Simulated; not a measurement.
# Single-point calculation, with input and output: Ti$_{15}$CuO$_{32}$ (part 1 of 3)

The run: single-point calculation of Ti$_{15}$CuO$_{32}$ (defect cell, 48 atoms in the cell). Method and program: DFT PBE, scalar-relativistic, plane waves, PAW, spin-polarised.

The structure derives from a Materials Project entry.

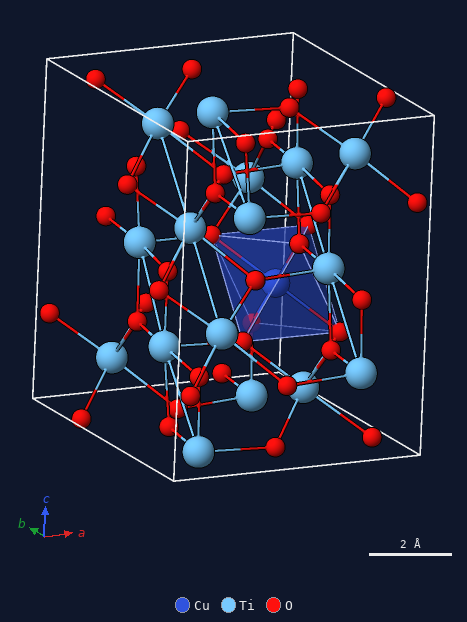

Fig. 1: The input geometry (polyhedral view of the cell of the calculation, seen slightly off an axis; polyhedra are completed across the faces of the cell). An atom can appear more than once, as a periodic image.

**The input**
```yaml
crystal:
  lattice:
    - [0.0, 0.0, 6.574804]
    - [5.94632, -6.574738, 0.0]
    - [5.94632, 6.574738, 0.0]
  atoms:
    - { symbol: Cu, position: [0.7486220243, 0.624493055, 0.3737865399], spin: 0.73 }
    - { symbol: Ti, position: [0.24854455, 0.6354990992, 0.8791867275] }
    - { symbol: Ti, position: [0.2485664755, 0.1324590757, 0.3823809989] }
    - { symbol: Ti, position: [0.7585610555, 0.1272652761, 0.8756431729] }
    - { symbol: Ti, position: [0.2487983392, 0.8860788603, 0.128680435] }
    - { symbol: Ti, position: [0.7674575967, 0.8733017709, 0.622181968] }
    - { symbol: Ti, position: [0.7351893712, 0.3789795329, 0.1277642972] }
    - { symbol: Ti, position: [0.2489831435, 0.3816670901, 0.6331499058] }
    - { symbol: Ti, position: [0.7485982077, 0.0057767673, 0.2587905679] }
    - { symbol: Ti, position: [0.2681642158, 0.0048059367, 0.752476026] }
    - { symbol: Ti, position: [0.2372792966, 0.5062265844, 0.2545186237] }
    - { symbol: Ti, position: [0.7488401707, 0.509638731, 0.755238715] }
    - { symbol: Ti, position: [0.2471454467, 0.256803294, 0.0044839957] }
    - { symbol: Ti, position: [0.7485768097, 0.260651918, 0.505182176] }
    - { symbol: Ti, position: [0.7484504588, 0.7564732692, 0.0097570843] }
    - { symbol: Ti, position: [0.2632394983, 0.7520051718, 0.4995570862] }
    - { symbol: O, position: [0.0534365093, 0.9982784828, 0.2470439021] }
    - { symbol: O, position: [0.5532680907, 0.9977194822, 0.7473229694] }
    - { symbol: O, position: [0.5507010076, 0.4972660671, 0.2472809152], spin: 0.09 }
    - { symbol: O, position: [0.0534080199, 0.4971087958, 0.7480690625] }
    - { symbol: O, position: [0.7504672371, 0.0243156125, 0.4705096678] }
    - { symbol: O, position: [0.2501416779, 0.0247510404, 0.9706556739] }
    - { symbol: O, position: [0.2487167251, 0.5251207957, 0.4708265333] }
    - { symbol: O, position: [0.7478515439, 0.5239654138, 0.9702354561] }
    - { symbol: O, position: [0.0533768359, 0.7473218446, -0.0026660957] }
    - { symbol: O, position: [0.5534819591, 0.7499752154, 0.4996380445], spin: 0.1 }
    - { symbol: O, position: [0.554040218, 0.247394905, -0.0026883893] }
    - { symbol: O, position: [0.0535387984, 0.2474136639, 0.4971369476] }
    - { symbol: O, position: [0.747982871, 0.2202868791, 0.2742139452] }
    - { symbol: O, position: [0.2501347819, 0.2209371222, 0.7751914503] }
    - { symbol: O, position: [0.248433256, 0.7208340966, 0.2756201939] }
    - { symbol: O, position: [0.7498590265, 0.7207508592, 0.7745883973] }
    - { symbol: O, position: [0.2485028962, 0.2756321455, 0.2207898359] }
    - { symbol: O, position: [0.7495624078, 0.2737695555, 0.7192447049] }
    - { symbol: O, position: [0.7486375894, 0.7769278403, 0.2198506494], spin: 0.13 }
    - { symbol: O, position: [0.249681465, 0.7745748519, 0.7200638909] }
    - { symbol: O, position: [0.2484100084, 0.4707862282, 0.0262124901] }
    - { symbol: O, position: [0.7484584059, 0.4702146047, 0.5267160475], spin: 0.12 }
    - { symbol: O, position: [0.7491745735, 0.9696217849, 0.023831081] }
    - { symbol: O, position: [0.2495989965, 0.9700891632, 0.5250096695] }
    - { symbol: O, position: [0.9458170869, 0.7485535776, 0.4988351803], spin: 0.1 }
    - { symbol: O, position: [0.4442590707, 0.7472867519, 0.9970773845] }
    - { symbol: O, position: [0.444463109, 0.2470112181, 0.4972441833] }
    - { symbol: O, position: [0.9461349652, 0.2467092668, 0.9965324171] }
    - { symbol: O, position: [0.9437996613, 0.4960957139, 0.2460338516], spin: 0.1 }
    - { symbol: O, position: [0.4444583006, 0.4972455818, 0.7478079852] }
    - { symbol: O, position: [0.4444737895, -0.0022171447, 0.2473353064] }
    - { symbol: O, position: [0.9445448428, -0.0018788343, 0.7481150299] }
magnetization:
  spin_polarized: true
basis:
  ecutwfc: 420
  fft_grid_basis: typed
kpoints:
  mp_grid: { grid: [2, 2, 2] }
hamiltonian:
  xc: pbe
  pseudopotentials: { kind: paw }
scf:
  occupations: { method: gaussian, width: 0.05 }
output:
  forces: true
  stress: false
  eigenvalues: true
  bader: true
  write_density: true
  volumetric_format: npy
  populations: true
```

Run as:
```bash
dft run input.yaml --threads 4 --pin off --max-ram 10240MiB --backend cpu --events-out ev --progress --plain --runs-dir out
```

**The program's output**
```
Engine: dft, aarch64-unknown-linux-gnu
Pseudopotentials: kind: paw
Pseudopotential: Cu, paw, valence charge 19, recommended cutoff 420 eV (normal), Cu.paw
Pseudopotential: Ti, paw, valence charge 12, recommended cutoff 420 eV (normal), Ti.paw
Pseudopotential: O, paw, valence charge 6, recommended cutoff 420 eV (normal), O.paw
Functional definition: PBE
  parameter kappa = 0.804
  parameter beta = 0.06672455060314922
  exchange = pbe_x(kappa = kappa, mu = beta*pi^2/3)
  correlation = pbe_c(beta = beta)
Crystal: 48 atoms, lattice volume = 514.090 Å³
Basis set: ecut = 420 eV, 10071 PW (Γ), exchange–correlation on 90×120×120 points (8 copies of the dense FFT grid, shifted against one another)
Bands: 245, of which v1, the nominal top of the filled ones, is band 196 counted from 1 (195 counted from 0)
Symmetry: 1 space group operations
Space group: P1 (ITA 1), of the structure as read, at distance tolerance 8.0e-5 Å
Magnetic group: BNS 1.1 (UNI 1), of the structure as read, at distance tolerance 8.0e-5 Å
k-points: 8
Non-local potential: Cu, projectors of the file, l = 0: 3, l = 1: 2, l = 2: 3, l = 3: 1
Non-local potential: Ti, projectors of the file, l = 0: 3, l = 1: 2, l = 2: 3, l = 3: 1
Non-local potential: O, projectors of the file, l = 0: 2, l = 1: 2, l = 2: 1
PAW form: soft (Blöchl's): semilocal exchange-correlation on the pseudo side does not see the compensation charge
PAW one-centre angular grid: Cu, 590 points (default); XC on 64 Gauss nodes
PAW one-centre angular grid: Ti, 590 points (default); XC on 64 Gauss nodes
PAW one-centre angular grid: O, 110 points (default); XC on 64 Gauss nodes
Initial density: superposition of atomic densities (chi_scale 0.1, normalization cell, long waves kept (reshape's long-wave potential 0.03 eV rms))
Starting moments: Σ|m| = 1.37 μB on 7 of 48 sites
Initial wavefunctions: pseudopotential atomic-orbital guess
Functional: x = pbe(κ = 0.804, μ = 0.2195149727645171), c = pbe(β = 0.06672455060314922)
SCF iter   1: F=—  HF=-62331.299951 eV  |F-HF|=—  |Δ(HF+E_count)|=         —  Δρ=3.73e-2 (↑3.73e-2 ↓3.52e-2)  dr2=3.68e1  dr2_m=7.97e-2  M=0.115 μB ∫|m|=0.272 μB  β_m=0.30  ethr=3.10e-3  ⟨swp⟩=4.8  Hψ=13022  notcnv=0  defer=20
Mixer restart at iter 1: flushing history
preconditioner: auto → Resta (q_TF=auto, 2.607 Å⁻¹)  ε∞=9.2  [insulator: Δε(μ)=0.052 eV  Ē_g=9.292 eV  σ=0.050 eV  W_gap=0.54  n_scr=156 (ndim 8)  ℏωp=26.6 eV  f_vac=0.000  D(μ)=5.94/eV (n_scr^D=30)  ε∞_Penn≈9.2]
spin=Collinear: Resta preconditioning applied to the charge; magnetization (m = ρ↑ − ρ↓) channel mixes plain (no charge-response kernel on spin).
SCF iter   2: F=—  HF=-62327.354288 eV  |F-HF|=—  |Δ(HF+E_count)|=    3.95e0  Δρ=2.31e-2 (↑2.31e-2 ↓2.18e-2)  dr2=1.02e1  dr2_m=3.15e-2  M=0.436 μB ∫|m|=0.501 μB  β_m=0.39  ethr=3.10e-3  ⟨swp⟩=2.0  Hψ=6121  notcnv=0  defer=681
preconditioner: auto → Kerker (q_TF=auto, 2.607 Å⁻¹)  [metal: Δε(μ)=0.005 eV  Ē_g=9.264 eV  σ=0.050 eV  W_gap=0.06  n_scr=156 (ndim 8)  ℏωp=26.6 eV  f_vac=0.000  D(μ)=12.05/eV (n_scr^D=74)]
spin=Collinear: Kerker preconditioning applied to the charge; magnetization (m = ρ↑ − ρ↓) channel mixes plain (no charge-response kernel on spin).
SCF iter   3: F=—  HF=-62330.498650 eV  |F-HF|=—  |Δ(HF+E_count)|=    3.14e0  Δρ=3.05e-2 (↑2.41e-2 ↓3.05e-2)  dr2=1.42e1  dr2_m=7.94e-2  M=0.372 μB ∫|m|=0.410 μB  β_m=0.36  ethr=2.61e-3  ⟨swp⟩=2.9  Hψ=7480  notcnv=0  defer=670
SCF iter   4: F=—  HF=-62332.643445 eV  |F-HF|=—  |Δ(HF+E_count)|=    2.14e0  Δρ=1.90e-2 (↑1.90e-2 ↓1.04e-2)  dr2=3.47e0  dr2_m=2.58e-1  M=1.196 μB ∫|m|=1.221 μB  β_m=0.46  ethr=2.61e-3  ⟨swp⟩=2.0  Hψ=7677  notcnv=0  defer=670
SCF iter   5: F=—  HF=-62334.298711 eV  |F-HF|=—  |Δ(HF+E_count)|=    1.66e0  Δρ=1.16e-2 (↑1.02e-2 ↓1.16e-2)  dr2=8.09e-1  dr2_m=4.05e-1  M=1.533 μB ∫|m|=1.575 μB  β_m=0.73  ethr=8.88e-4  ⟨swp⟩=2.0  Hψ=6376  notcnv=0  defer=666
SCF iter   6: F=—  HF=-62334.478405 eV  |F-HF|=—  |Δ(HF+E_count)|=   1.80e-1  Δρ=4.79e-3 (↑4.03e-3 ↓4.79e-3)  dr2=3.74e-1  dr2_m=3.72e-2  M=1.568 μB ∫|m|=1.663 μB  β_m=0.84  ethr=2.07e-4  ⟨swp⟩=2.2  Hψ=6256  notcnv=0  defer=684
SCF iter   7: F=—  HF=-62334.502889 eV  |F-HF|=—  |Δ(HF+E_count)|=   2.45e-2  Δρ=3.79e-3 (↑3.19e-3 ↓3.79e-3)  dr2=1.88e-1  dr2_m=1.52e-2  M=1.608 μB ∫|m|=1.733 μB  β_m=0.67  ethr=9.57e-5  ⟨swp⟩=2.0  Hψ=6006  notcnv=0  defer=689
SCF iter   8: F=—  HF=-62334.479844 eV  |F-HF|=—  |Δ(HF+E_count)|=         —  Δρ=2.26e-3 (↑1.16e-3 ↓2.26e-3)  dr2=4.47e-2  dr2_m=1.06e-2  M=1.594 μB ∫|m|=1.720 μB  β_m=0.67  ethr=4.81e-5  ⟨swp⟩=2.2  Hψ=5769  notcnv=0  defer=697
Mixer restart at iter 8: flushing history
SCF iter   9: F=—  HF=-62334.484734 eV  |F-HF|=—  |Δ(HF+E_count)|=   4.89e-3  Δρ=1.08e-3 (↑1.08e-3 ↓6.57e-4)  dr2=1.63e-2  dr2_m=1.02e-3  M=1.615 μB ∫|m|=1.726 μB  β_m=0.72  ethr=1.14e-5  ⟨swp⟩=2.0  Hψ=7076  notcnv=0  defer=697
SCF iter  10: F=—  HF=-62334.487702 eV  |F-HF|=—  |Δ(HF+E_count)|=   2.97e-3  Δρ=1.81e-3 (↑7.02e-4 ↓1.81e-3)  dr2=3.51e-2  dr2_m=1.75e-3  M=1.613 μB ∫|m|=1.725 μB  β_m=0.60  ethr=4.17e-6  ⟨swp⟩=2.1  Hψ=7335  notcnv=0  defer=679
SCF iter  11: F=—  HF=-62334.484512 eV  |F-HF|=—  |Δ(HF+E_count)|=   3.19e-3  Δρ=3.62e-4 (↑2.45e-4 ↓3.62e-4)  dr2=3.54e-3  dr2_m=1.31e-4  M=1.627 μB ∫|m|=1.735 μB  β_m=0.66  ethr=4.17e-6  ⟨swp⟩=2.0  Hψ=7331  notcnv=0  defer=679
SCF iter  12: F=—  HF=-62334.484605 eV  |F-HF|=—  |Δ(HF+E_count)|=   9.30e-5  Δρ=2.04e-4 (↑2.01e-4 ↓2.04e-4)  dr2=1.61e-3  dr2_m=7.19e-5  M=1.634 μB ∫|m|=1.742 μB  β_m=0.82  ethr=9.04e-7  ⟨swp⟩=2.0  Hψ=6998  notcnv=0  defer=679
SCF iter  13: F=—  HF=-62334.484732 eV  |F-HF|=—  |Δ(HF+E_count)|=   1.27e-4  Δρ=2.55e-4 (↑1.51e-4 ↓2.55e-4)  dr2=8.44e-4  dr2_m=2.04e-5  M=1.638 μB ∫|m|=1.750 μB  β_m=0.80  ethr=4.13e-7  ⟨swp⟩=2.0  Hψ=5584  notcnv=0  defer=679
SCF iter  14: F=—  HF=-62334.484623 eV  |F-HF|=—  |Δ(HF+E_count)|=   1.10e-4  Δρ=7.34e-5 (↑7.34e-5 ↓6.96e-5)  dr2=1.38e-4  dr2_m=1.06e-6  M=1.643 μB ∫|m|=1.755 μB  β_m=0.70  ethr=2.16e-7  ⟨swp⟩=2.1  Hψ=7005  notcnv=0  defer=679
SCF iter  15: F=—  HF=-62334.484614 eV  |F-HF|=—  |Δ(HF+E_count)|=   8.37e-6  Δρ=5.12e-5 (↑2.98e-5 ↓5.12e-5)  dr2=4.40e-5  dr2_m=1.22e-6  M=1.643 μB ∫|m|=1.755 μB  β_m=0.79  ethr=3.53e-8  ⟨swp⟩=2.0  Hψ=5590  notcnv=0  defer=679
SCF iter  16: F=—  HF=-62334.481136 eV  |F-HF|=—  |Δ(HF+E_count)|=   3.48e-3  Δρ=5.16e-5 (↑3.00e-5 ↓5.16e-5)  dr2=3.15e-5  dr2_m=1.08e-6  M=1.644 μB ∫|m|=1.756 μB  β_m=0.90  ethr=1.12e-8  ⟨swp⟩=2.1  Hψ=6985  notcnv=0  defer=679
SCF iter  17: F=—  HF=-62334.481139 eV  |F-HF|=—  |Δ(HF+E_count)|=   2.39e-6  Δρ=2.10e-5 (↑1.88e-5 ↓2.10e-5)  dr2=1.37e-5  dr2_m=2.38e-8  M=1.644 μB ∫|m|=1.757 μB  β_m=0.80  ethr=8.07e-9  ⟨swp⟩=2.0  Hψ=5471  notcnv=0  defer=679
SCF iter  18: F=—  HF=-62334.481138 eV  |F-HF|=—  |Δ(HF+E_count)|=   1.14e-6  Δρ=2.00e-5 (↑1.18e-5 ↓2.00e-5)  dr2=4.91e-6  dr2_m=1.57e-7  M=1.645 μB ∫|m|=1.757 μB  β_m=0.80  ethr=3.50e-9  ⟨swp⟩=2.0  Hψ=7015  notcnv=0  defer=679
SCF iter  19: F=—  HF=-62334.481138 eV  |F-HF|=—  |Δ(HF+E_count)|=   2.13e-8  Δρ=9.70e-6 (↑5.36e-6 ↓9.70e-6)  dr2=1.25e-6  dr2_m=5.81e-8  M=1.645 μB ∫|m|=1.758 μB  β_m=0.90  ethr=1.26e-9  ⟨swp⟩=2.0  Hψ=6171  notcnv=0  defer=679
SCF iter  20: F=—  HF=-62334.481138 eV  |F-HF|=—  |Δ(HF+E_count)|=   3.16e-7  Δρ=9.23e-6 (↑8.73e-6 ↓9.23e-6)  dr2=1.90e-6  dr2_m=3.60e-9  M=1.645 μB ∫|m|=1.758 μB  β_m=0.71  ethr=3.19e-10  ⟨swp⟩=2.0  Hψ=6986  notcnv=0  defer=679
SCF iter  21: F=—  HF=-62334.481138 eV  |F-HF|=—  |Δ(HF+E_count)|=   1.90e-7  Δρ=2.60e-6 (↑2.16e-6 ↓2.60e-6)  dr2=1.40e-7  dr2_m=3.05e-9  M=1.645 μB ∫|m|=1.758 μB  β_m=0.66  ethr=3.19e-10  ⟨swp⟩=2.0  Hψ=5897  notcnv=0  defer=679
SCF iter  22: F=-62334.481138 eV  HF=-62334.481138 eV  |F-HF|=1.50e-8  |Δ(HF+E_count)|=   2.06e-8  Δρ=9.01e-7 (↑9.01e-7 ↓8.63e-7)  dr2=3.78e-8  dr2_m=1.97e-10  M=1.645 μB ∫|m|=1.758 μB  ethr=2.56e-11  ⟨swp⟩=8.4  Hψ=17534  notcnv=0
SCF 1 converged in 22 iterations: F = -62334.481138 eV  dr2 = 3.78e-8
  greatest PAW one-centre occupation: 1.000 electrons in one spin orbital (limit 2), on the Cu atom at site 0 (counted from 0), in its partial waves of l = 0
```

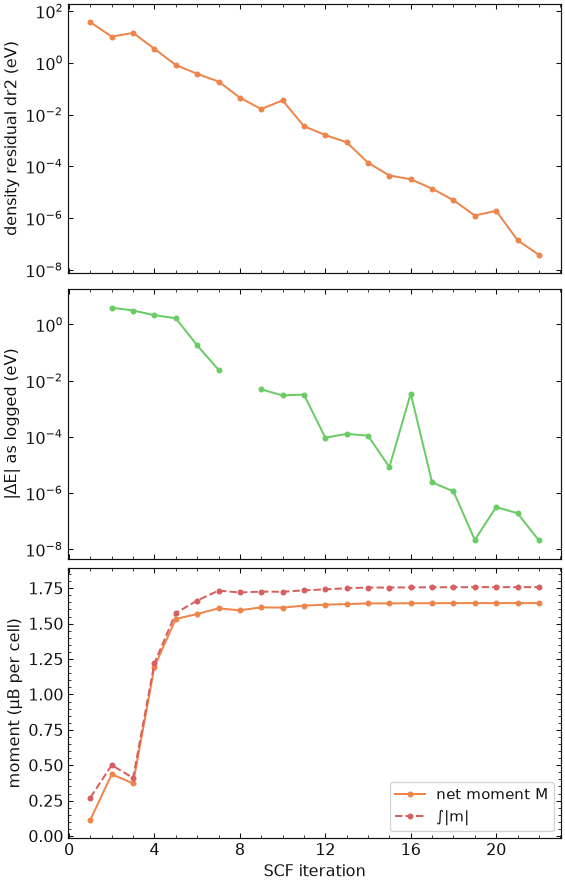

Fig. 2: Convergence of the self-consistent field: density residual dr2, size of the energy change and magnetic moment against the SCF iteration. The residual comes down, with one marked jump up, by a factor of about 2, at step 10. The net moment goes from 0.1 to 1.6 μB per cell.

```
SCF converged after 22 iterations
Magnetization: 1.6451 μB (196.3226 up, 194.6774 down)
Absolute magnetization: 1.7665 μB (∫|ρ↑−ρ↓|, with the PAW one-centre terms)
Spin contamination: 0.0579 ħ² per cell (⟨S²⟩ above its minimum at these occupations)
```

Cost: a run of the calculation behind this (48 atoms in its input) needed 3.7 min of wall time on 4 threads of Arm Neoverse V2, with a peak memory of 3.4 GiB. The host was shared, so the time is rough. The program was a development build.
